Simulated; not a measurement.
# CHBGe+ (doublet): one geometry, many settings

What do other methods and options give for CHBGe+ (doublet) at this geometry, and how long do they take?

Method: the settings change from run to run; program: unnamed code, Gaussian basis.

15 further runs of the same task are left out: 6 that didn't finish, 9 set aside as unsound or not needed. Runs told in other sessions of the task aren't counted.

### 1 The geometry

The geometry is a PBE0/def2-TZVP stationary point (not a proven minimum) of the parent state, kept for this charge and spin. No spin-orbit coupling is included. The filled d shell of Ge may be among the frozen orbitals whatever the setting's name suggests.

4 atoms, charge 1, spin multiplicity 2.

Atoms are counted from 1 here; the program's logs count them from 0.

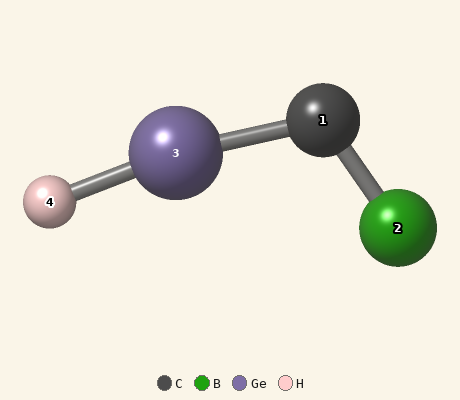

The structure; carbon dark grey, boron green, germanium purple, hydrogen pink; atoms are numbered from 1 in the order of the file.

Coordinates:

```xyz
4
charge 1, multiplicity 2
C     0.0000   -0.5813    1.1200
B     0.0000    0.5108    2.1193
Ge    0.0000    0.0097   -0.4755
H     0.0000    0.7502   -1.8112
```

### 2 CASCI(9,5)/STO-3G

in.yaml

```yaml
crystal:
  periodic: [false, false, false]
  atoms:
    - {symbol: C, position_ang: [0.000000, -0.581256, 1.120016]}
    - {symbol: B, position_ang: [0.000000, 0.510830, 2.119260]}
    - {symbol: Ge, position_ang: [0.000000, 0.009671, -0.475467]}
    - {symbol: H, position_ang: [0.000000, 0.750227, -1.811225]}
basis:
  gaussian: {orbitals: STO-3G}
total_charge: 1
magnetization: {spin_polarized: false, initial_magnetization: 1}
correlation: {active_space: {window: {electrons: 9, orbitals: 5}, fixed_orbitals: true}}
```

Started as:

```console
$ dft run in.yaml --threads 1 --pin off --events-out ev --progress --plain --max-ram 2393MiB
```

Output:

```text
Functional definition: HF
  name "HF"
  cite "Fock, Z. Phys. 61, 126 (1930) doi:10.1007/BF01340294"
  parent pbe
  exchange = exact_x
  correlation = 0
325 factors; integrals over basis functions are off by at most 8.6e-5 eV
mean field evaluation 1: about -57510.3261 eV, gradient 3.5e1 eV
mean field evaluation 2: about -57510.3471 eV, gradient 3.5e1 eV
mean field evaluation 4: about -57515.6493 eV, gradient 3.7e0 eV
mean field evaluation 8: about -57515.9337 eV, gradient 9.6e-2 eV
mean field evaluation 16: about -57512.1634 eV, gradient 8.9e0 eV
mean field evaluation 32: about -57513.1394 eV, gradient 1.1e0 eV
mean field -57515.93052128 eV, -2113.6714609592 hartree, gradient 2.1e-6 eV, S^2 0.750000; 5 other end points of the search recorded, 0 dependent functions left out
reference -57515.93052128 eV, -2113.6714609592 hartree; 22, 21 occupied and 7, 8 virtual orbitals, 325 factors
state -57515.93052128 eV, -2113.6714609592 hartree
Total energy: -57515.93052128 eV, -2113.6714609592 hartree
```

Wall time 0.73 s (1 thread of Arm Neoverse V1, shared host).

From the report: 4 determinants; active occupations 2.00, 2.00, 2.00, 2.00, 1.00. With so small a space the active step adds no correlation: the energy is the mean field's.

### 3 CCSD(T) on ROHF/6-31G

Changes to in.yaml since step 2:

```diff
@@ -8,5 +8,6 @@
 basis:
-  gaussian: {orbitals: STO-3G}
+  gaussian: {orbitals: 6-31G}
 total_charge: 1
 magnetization: {spin_polarized: false, initial_magnetization: 1}
-correlation: {active_space: {window: {electrons: 9, orbitals: 5}, fixed_orbitals: true}}
+correlation: {method: ccsd_t, electrons: outside_noble_gas, diis_vectors: 2}
+accuracy: high
```

The command is unchanged.

Output (excerpt; [...] marks lines left out):

```text
Functional definition: HF
  name "HF"
  cite "Fock, Z. Phys. 61, 126 (1930) doi:10.1007/BF01340294"
  parent pbe
[...]
976 factors; integrals over basis functions are off by at most 4.0e-9 eV
[...]
mean field -58168.20061088 eV, -2137.6419446272 hartree, gradient 2.7e-8 eV, S^2 0.750000; 4 other end points of the search recorded, 0 dependent functions left out
[...]
determinant -58168.20061088 eV, -2137.6419446272 hartree, with singles and doubles -58173.85933249 eV, -2137.8498988109 hartree
determinant -58165.64966528 eV, -2137.5481991057 hartree, with singles and doubles -58171.27833713 eV, -2137.7550489809 hartree
16 core orbitals not correlated: weight in the atoms' cores, before any rotation towards them, 0.995 or more for the frozen orbitals, at most 0.003 for the correlated occupied ones
reference -58168.20061088 eV, -2137.6419446272 hartree; 6, 5 occupied and 27, 28 virtual orbitals, 976 factors
second order -5.25875823 eV of doubles, -0.02779361 eV of singles
cycle   1  -5.65271007 eV  change   -8.7e-2 eV  update   1.5e-2
[...]
cycle  37  -5.66408627 eV  change  -1.6e-10 eV  update   1.1e-9
perturbative correction -0.40821064 eV, -0.0150014645 hartree
Total energy: -58174.27290779 eV, -2137.8650974230 hartree
```

Wall time 9 s (1 thread of Arm Neoverse V1, shared host).

From the report: correlation -6.0723 eV; T1 0.033; largest double amplitude 0.09.

### 4 HF (UHF)/def2-SVP

in.yaml

```yaml
crystal:
  periodic: [false, false, false]
  atoms:
    - {symbol: C, position_ang: [0.000000, -0.581256, 1.120016]}
    - {symbol: B, position_ang: [0.000000, 0.510830, 2.119260]}
    - {symbol: Ge, position_ang: [0.000000, 0.009671, -0.475467]}
    - {symbol: H, position_ang: [0.000000, 0.750227, -1.811225]}
basis:
  gaussian: {orbitals: def2-SVP, point_charges: [{charge: 1.00, position_ang: [2.964, 0.719, 0.467]}]}
total_charge: 1
magnetization: {spin_polarized: true, initial_magnetization: 1}
hamiltonian: {xc: hf, pseudopotentials: {relativity: scalar}}
output: {forces: true, orbitals: {seedname: orbitals}}
```

Same command.

Output (excerpt; [...] marks lines left out):

```text
Functional definition: HF
  name "HF"
  cite "Fock, Z. Phys. 61, 126 (1930) doi:10.1007/BF01340294"
  parent pbe
[...]
654 factors; integrals over basis functions are off by at most 1.1e-3 eV
[...]
mean field -58632.78268563 eV, -2154.7150209692 hartree, gradient 1.8e-5 eV, S^2 0.930802; 3 other end points of the search recorded, 0 dependent functions left out
[...]
reference -58632.78268563 eV, -2154.7150209692 hartree; 22, 21 occupied and 43, 44 virtual orbitals, 654 factors
Total energy: -58632.78268563 eV, -2154.7150209692 hartree
Relativity: scalar
Atom 0 at     0.000000    -0.581256     1.120016 Å, force     0.464842     2.099809     1.820607 eV/Å
Atom 1 at     0.000000     0.510830     2.119260 Å, force    -0.352874    -2.301932    -1.758598 eV/Å
Atom 2 at     0.000000     0.009671    -0.475467 Å, force    -0.481093     1.011859    -0.429486 eV/Å
Atom 3 at     0.000000     0.750227    -1.811225 Å, force    -0.186136    -0.743773     0.165728 eV/Å
Dipole moment:    -0.428526     0.391287    -0.074751 e Å
```

It took 8 s on 1 thread of Arm Neoverse V1, shared host.

From the report: ⟨S²⟩ of the determinant 0.931 (pure doublet: 0.75).

### 5 CCSD(T)/cc-pVDZ

in.yaml

```yaml
crystal:
  periodic: [false, false, false]
  atoms:
    - {symbol: C, position_ang: [0.000000, -0.581256, 1.120016]}
    - {symbol: B, position_ang: [0.000000, 0.510830, 2.119260]}
    - {symbol: Ge, position_ang: [0.000000, 0.009671, -0.475467]}
    - {symbol: H, position_ang: [0.000000, 0.750227, -1.811225]}
basis:
  gaussian: {orbitals: cc-pVDZ}
total_charge: 1
magnetization: {spin_polarized: false, initial_magnetization: 1}
hamiltonian: {xc: {name: r2SCAN}}
correlation: {method: ccsd_t, electrons: outside_noble_gas}
```

Launched as before.

Output (excerpt; [...] marks lines left out):

```text
Functional definition: r2SCAN
  name "r2SCAN"
  cite "Furness, Kaplan, Ning, Perdew & Sun, J. Phys. Chem. Lett. 11, 8208 (2020) doi:10.1021/acs.jpclett.0c02405"
  cite "Furness, Kaplan, Ning, Perdew & Sun, J. Phys. Chem. Lett. 11, 9248 (2020) doi:10.1021/acs.jpclett.0c03077"
  parent r2scan
[...]
637 factors; integrals over basis functions are off by at most 1.0e-3 eV
[...]
mean field -58231.37765519 eV, -2139.9636581828 hartree, gradient 7.2e-6 eV, S^2 0.750000; 0 other end points of the search recorded, 0 dependent functions left out
[...]
16 core orbitals not correlated: weight in the atoms' cores, before any rotation towards them, 0.997 or more for the frozen orbitals, at most 0.001 for the correlated occupied ones
reference -58176.86858592 eV, -2137.9604868348 hartree; 6, 5 occupied and 38, 39 virtual orbitals, 637 factors
second order -7.61020540 eV of doubles, -0.41925170 eV of singles
cycle   1  -7.43770586 eV  change    5.8e-1 eV  update   1.3e-1
[...]
cycle  14  -7.94737715 eV  change   -4.0e-6 eV  update   4.6e-6
perturbative correction -0.57252358 eV, -0.0210398535 hartree
Total energy: -58185.38848665 eV, -2138.2735874115 hartree
```

Wall time 13 s (1 thread of Arm Neoverse V1, shared host).

From the report: correlation -8.5199 eV; T1 0.025; largest double amplitude 0.08. The orbitals are Kohn-Sham ones, so correlation energy and T1 don't compare with those on Hartree-Fock orbitals.

### 6 MP2 on ROHF/cc-pVDZ

Changes to in.yaml since step 5:

```diff
@@ -11,3 +11,4 @@
 magnetization: {spin_polarized: false, initial_magnetization: 1}
-hamiltonian: {xc: {name: r2SCAN}}
-correlation: {method: ccsd_t, electrons: outside_noble_gas}
+correlation: {method: mp2, electrons: valence}
+scf: {lower_state_search: full}
+output: {forces: true}
```

Same command.

Output (excerpt; [...] marks lines left out):

```text
Functional definition: HF
  name "HF"
  cite "Fock, Z. Phys. 61, 126 (1930) doi:10.1007/BF01340294"
  parent pbe
[...]
637 factors; integrals over basis functions are off by at most 1.0e-3 eV
[...]
mean field -58177.62034967 eV, -2137.9881136431 hartree, gradient 8.3e-6 eV, S^2 0.750000; 9 other end points of the search recorded, 0 dependent functions left out
[...]
11 core orbitals not correlated: weight in the atoms' cores, before any rotation towards them, 1.000 or more for the frozen orbitals, at most 0.000 for the correlated occupied ones
reference -58177.62034967 eV, -2137.9881136431 hartree; 11, 10 occupied and 38, 39 virtual orbitals, 637 factors
second order -7.52149014 eV of doubles, -0.02725019 eV of singles
[...]
Total energy: -58185.16909000 eV, -2138.2655247335 hartree
Atom 0 at     0.000000    -0.581256     1.120016 Å, force    -0.000000     0.762952     2.490767 eV/Å
Atom 1 at     0.000000     0.510830     2.119260 Å, force     0.000000    -1.664387    -1.784162 eV/Å
Atom 2 at     0.000000     0.009671    -0.475467 Å, force     0.000000     1.470010    -0.739195 eV/Å
Atom 3 at     0.000000     0.750227    -1.811225 Å, force    -0.000000    -0.568575     0.032590 eV/Å
Dipole moment:    -0.000000     0.353187    -0.120063 e Å
```

It took 9 s on 1 thread of Arm Neoverse V1, shared host.

### 7 CCSD on ROHF/cc-pVDZ

Changes to in.yaml since step 6:

```diff
@@ -11,4 +11,5 @@
 magnetization: {spin_polarized: false, initial_magnetization: 1}
-correlation: {method: mp2, electrons: valence}
-scf: {lower_state_search: full}
+correlation: {method: ccsd, electrons: outside_noble_gas}
+accuracy: high
+scf: {lower_state_search: off}
 output: {forces: true}
```

Same command.

Output (excerpt; [...] marks lines left out):

```text
Functional definition: HF
  name "HF"
  cite "Fock, Z. Phys. 61, 126 (1930) doi:10.1007/BF01340294"
  parent pbe
[...]
1272 factors; integrals over basis functions are off by at most 4.4e-9 eV
[...]
mean field -58177.62050505 eV, -2137.9881193531 hartree, gradient 6.3e-8 eV, S^2 0.750000; 0 other end points of the search recorded, 0 dependent functions left out
16 core orbitals not correlated: weight in the atoms' cores, before any rotation towards them, 0.998 or more for the frozen orbitals, at most 0.001 for the correlated occupied ones
reference -58177.62050505 eV, -2137.9881193531 hartree; 6, 5 occupied and 38, 39 virtual orbitals, 1272 factors
second order -6.98003685 eV of doubles, -0.02724526 eV of singles
cycle   1  -7.01597330 eV  change   -8.0e-3 eV  update   1.1e-1
[...]
cycle  30  -7.47515333 eV  change  -1.7e-10 eV  update  8.7e-10
[...]
Total energy: -58185.09565838 eV, -2138.2628261712 hartree
Atom 0 at     0.000000    -0.581256     1.120016 Å, force    -0.000000     0.815097     2.490667 eV/Å
Atom 1 at     0.000000     0.510830     2.119260 Å, force    -0.000000    -1.678042    -1.780160 eV/Å
Atom 2 at     0.000000     0.009671    -0.475467 Å, force     0.000000     1.325179    -0.613000 eV/Å
Atom 3 at     0.000000     0.750227    -1.811225 Å, force    -0.000000    -0.462234    -0.097507 eV/Å
Dipole moment:    -0.000000     0.378635    -0.157324 e Å
Checks for a lower state left out: starts, cluster_reference, orbital_swaps, neighbouring_geometries, increment
```

It took 15 s on 1 thread of Arm Neoverse V1, shared host; peak memory 0.31 GiB.

From the report: correlation -7.4752 eV; T1 0.031; largest double amplitude 0.08.

### 8 BCCD(T) on ROHF/STO-3G

Changes to in.yaml since step 7:

```diff
@@ -8,8 +8,8 @@
 basis:
-  gaussian: {orbitals: cc-pVDZ}
+  gaussian: {orbitals: STO-3G}
 total_charge: 1
 magnetization: {spin_polarized: false, initial_magnetization: 1}
-correlation: {method: ccsd, electrons: outside_noble_gas}
+hamiltonian: {pseudopotentials: {relativity: none}}
+correlation: {method: bccd_t, electrons: valence, diis_vectors: 12}
 accuracy: high
-scf: {lower_state_search: off}
-output: {forces: true}
+scf: {lower_state_search: full}
```

Launched as before.

Output (excerpt; [...] marks lines left out):

```text
Functional definition: HF
  name "HF"
  cite "Fock, Z. Phys. 61, 126 (1930) doi:10.1007/BF01340294"
  parent pbe
[...]
443 factors; integrals over basis functions are off by at most 6.0e-9 eV
[...]
mean field -57515.93062129 eV, -2113.6714646344 hartree, gradient 2.5e-8 eV, S^2 0.750000; 10 other end points of the search recorded, 0 dependent functions left out
[...]
determinant -57515.93062129 eV, -2113.6714646344 hartree, with singles and doubles -57521.22369970 eV, -2113.8659816780 hartree
determinant -57513.06673889 eV, -2113.5662188973 hartree, with singles and doubles -57518.25518762 eV, -2113.7568908712 hartree
unrestricted determinant -57516.25740512 eV, -2113.6834737185 hartree, S^2 1.4048
11 core orbitals not correlated: weight in the atoms' cores, before any rotation towards them, 1.000 or more for the frozen orbitals, at most 0.000 for the correlated occupied ones
reference -57515.93062129 eV, -2113.6714646344 hartree; 11, 10 occupied and 7, 8 virtual orbitals, 443 factors
second order -4.88068197 eV of doubles, -0.02781785 eV of singles
cycle   1  -5.27795333 eV  change    1.5e-2 eV  update   3.3e-2
[...]
cycle  30  -5.27537323 eV  change    1.4e-9 eV  update   2.5e-9
perturbative correction -0.38942552 eV, -0.0143111239 hartree
Total energy: -57521.59542004 eV, -2113.8796421486 hartree
```

Wall time 5.5 s (1 thread of Arm Neoverse V1, shared host).

From the report: correlation -5.6648 eV; largest double amplitude 0.11.

### 9 CCSDT on UHF/6-31G

in.yaml

```yaml
crystal:
  periodic: [false, false, false]
  atoms:
    - {symbol: C, position_ang: [0.000000, -0.581256, 1.120016]}
    - {symbol: B, position_ang: [0.000000, 0.510830, 2.119260]}
    - {symbol: Ge, position_ang: [0.000000, 0.009671, -0.475467]}
    - {symbol: H, position_ang: [0.000000, 0.750227, -1.811225]}
basis:
  gaussian: {orbitals: 6-31G}
total_charge: 1
magnetization: {spin_polarized: true, initial_magnetization: 1}
correlation: {method: ccsdt, electrons: outside_noble_gas}
```

The command is unchanged.

Output (excerpt; [...] marks lines left out):

```text
Functional definition: HF
  name "HF"
  cite "Fock, Z. Phys. 61, 126 (1930) doi:10.1007/BF01340294"
  parent pbe
[...]
923 factors; integrals over basis functions are off by at most 1.4e-7 eV
[...]
mean field -58168.36030526 eV, -2137.6478132875 hartree, gradient 2.6e-6 eV, S^2 1.112591; 26 other end points of the search recorded, 0 dependent functions left out
determinant -58168.36030526 eV, -2137.6478132875 hartree, with singles and doubles -58173.85205391 eV, -2137.8496313281 hartree
determinant -58168.29304591 eV, -2137.6453415520 hartree, with singles and doubles -58173.86125553 eV, -2137.8499694813 hartree
determinant -58166.53708302 eV, -2137.5808111062 hartree, with singles and doubles -58170.92591703 eV, -2137.7420977813 hartree
determinant -58166.52824564 eV, -2137.5804863384 hartree, with singles and doubles -58170.58223096 eV, -2137.7294675508 hartree
[...]
determinant -58165.55015702 eV, -2137.5445422445 hartree, with singles and doubles -58170.02242036 eV, -2137.7088948909 hartree
determinant -58164.86347447 eV, -2137.5193071262 hartree, with singles and doubles -58170.00190115 eV, -2137.7081408240 hartree
determinant -58168.36030526 eV, -2137.6478132875 hartree, with singles and doubles -58173.85534076 eV, -2137.8497521176 hartree
determinant -58168.29304591 eV, -2137.6453415520 hartree, with singles and doubles -58173.86273599 eV, -2137.8500238871 hartree
16 core orbitals not correlated: weight in the atoms' cores, before any rotation towards them, 0.996 or more for the frozen orbitals, at most 0.003 for the correlated occupied ones
reference -58168.29304591 eV, -2137.6453415520 hartree; 6, 5 occupied and 27, 28 virtual orbitals, 923 factors
second order -4.92302402 eV of doubles, -0.00000000 eV of singles
cycle   1  -4.94838953 eV  change   -2.5e-2 eV  update   1.4e-1
[...]
cycle  23  -6.00335366 eV  change   -4.9e-7 eV  update   1.0e-6
Total energy: -58174.29639957 eV, -2137.8659607298 hartree
```

It took 38 s on 1 thread of Arm Neoverse V1, shared host.

From the report: ⟨S²⟩ of the determinant 0.988 (pure doublet: 0.75); correlation -6.0034 eV; T1 0.064; largest double amplitude 0.11.

### 10 The runs in one table

```csv
level,correlated,functions,energy (eV),time
"CASCI(9,5)/STO-3G",,29,-57515.9305,0.73 s
CCSD(T) on ROHF/6-31G,outside noble gas,49,-58174.2729,9 s
"HF (UHF)/def2-SVP (beside a point charge, relativity set)",,65,-58632.7827,8 s
CCSD(T)/cc-pVDZ (on r2SCAN orbitals),outside noble gas,60,-58185.3885,13 s
MP2 on ROHF/cc-pVDZ,valence,60,-58185.1691,9 s
CCSD on ROHF/cc-pVDZ,outside noble gas,60,-58185.0957,15 s
BCCD(T) on ROHF/STO-3G,valence,29,-57521.5954,5.5 s
CCSDT on UHF/6-31G,outside noble gas,49,-58174.2964,38 s
```

### 11 Summary of results

| quantity | value |
| --- | --- |
| runs | 8 |
| quickest | CASCI(9,5)/STO-3G, 0.73 s |
| slowest | CCSDT on UHF/6-31G, 38 s |

What this shows: Total energies in different bases, with other cores or another treatment of relativity can't be set against each other. «valence» and «outside noble gas» are the program's key words; the logs give how many orbitals each freezes, and for Ga to Kr the 3d shell needn't follow the word's plain sense. CCSDT on UHF/6-31G took 52 times as long as CASCI(9,5)/STO-3G; the jobs differ in more than the method.
